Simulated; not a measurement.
# Sn8S8O: the cost of one run

Computed with an electronic-structure code (DFT PBE, scalar-relativistic, plane waves, PAW, unless a step's input says otherwise).

2 further runs of the same task are left out: 2 set aside as unsound or not needed.

**1. The starting structure**

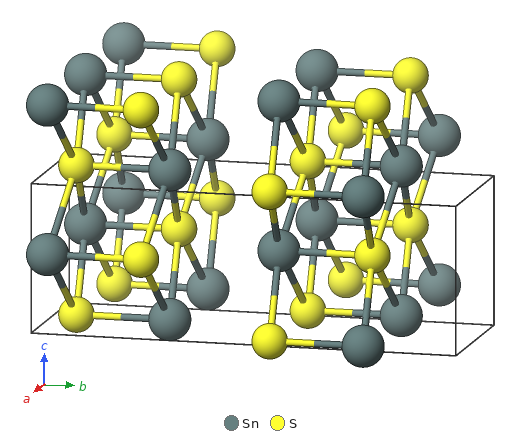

Start, viewed slightly off an axis; tin teal, sulfur yellow. 2×1×2 cells are drawn. The cell drawn here is the conventional one.

Coordinates:

```
Sn S
1.0
     2.05867   -5.91567    0.00000
     2.05867    5.91567    0.00000
     0.00000    0.00000    4.12059
Sn S
2 2
Cartesian
  2.0587 -4.3946 3.0904
  2.0587 4.3946 1.0301
  2.0587 -1.7948 3.0904
  2.0587 1.7948 1.0301
```

It goes back to an entry of the Materials Project, which need not be the stable form.

This cell was relaxed beforehand with the same method: volume 25.09 Å³/atom, gap on the mesh 0.39 eV.

**2. The defect cell, relaxed**

The supercell's rows are 0 1 -1; 0 1 1; 2 2 0 in vectors of the relaxed cell. Atom 17 is the O that will move.

Contents of input.yaml:

```yaml
crystal:
  lattice:
    - [2.0586661408, 5.9156693508, -4.1205921607]
    - [2.0586661408, 5.9156693508, 4.1205921607]
    - [8.2346645631, 0.0, 0.0]
  atoms:
    - { symbol: Sn, position: [0.2535603994, 0.0035603994, 0.4357198003] }
    - { symbol: Sn, position: [0.7535603994, 0.5035603994, 0.4357198003] }
    - { symbol: Sn, position: [0.2535603994, 0.0035603994, 0.9357198003] }
    - { symbol: Sn, position: [0.7535603994, 0.5035603994, 0.9357198003] }
    - { symbol: Sn, position: [0.2464396006, 0.4964396006, 0.0642801997] }
    - { symbol: Sn, position: [0.7464396006, 0.9964396006, 0.0642801997] }
    - { symbol: Sn, position: [0.2464396006, 0.4964396006, 0.5642801997] }
    - { symbol: Sn, position: [0.7464396006, 0.9964396006, 0.5642801997] }
    - { symbol: S, position: [0.4733043588, 0.2233043588, 0.3258478206] }
    - { symbol: S, position: [0.9733043588, 0.7233043588, 0.3258478206] }
    - { symbol: S, position: [0.4733043588, 0.2233043588, 0.8258478206] }
    - { symbol: S, position: [0.9733043588, 0.7233043588, 0.8258478206] }
    - { symbol: S, position: [0.0266956412, 0.2766956412, 0.1741521794] }
    - { symbol: S, position: [0.5266956412, 0.7766956412, 0.1741521794] }
    - { symbol: S, position: [0.0266956412, 0.2766956412, 0.6741521794] }
    - { symbol: S, position: [0.5266956412, 0.7766956412, 0.6741521794] }
    - { symbol: O, position: [0.6561574925, 0.3968167322, 0.2330753217] }
basis:
  ecutwfc: 420
  xc_grid: 2
kpoints:
  mp_grid: { grid: [3, 3, 2], shift: [0.0, 0.0, 0.5] }
hamiltonian:
  xc: pbe
scf:
  occupations: { method: gaussian, width: 0.02 }
output:
  forces: true
  stress: false
  eigenvalues: true
relax:
  adjacent_minimum: "off"
  f_tol: 0.02
  max_steps: 60
```

Started as:

```bash
$ dft run input.yaml --threads 4 --pin off --max-ram 10240MiB --backend cpu --events-out ev --progress --plain --runs-dir out
```

**Question.** How long does this run take on 4 threads of Oxide Virtual Turin-like (Zen 5), shared host, and how much memory does it need?

About 2 min, with a peak of 1.2 GiB.
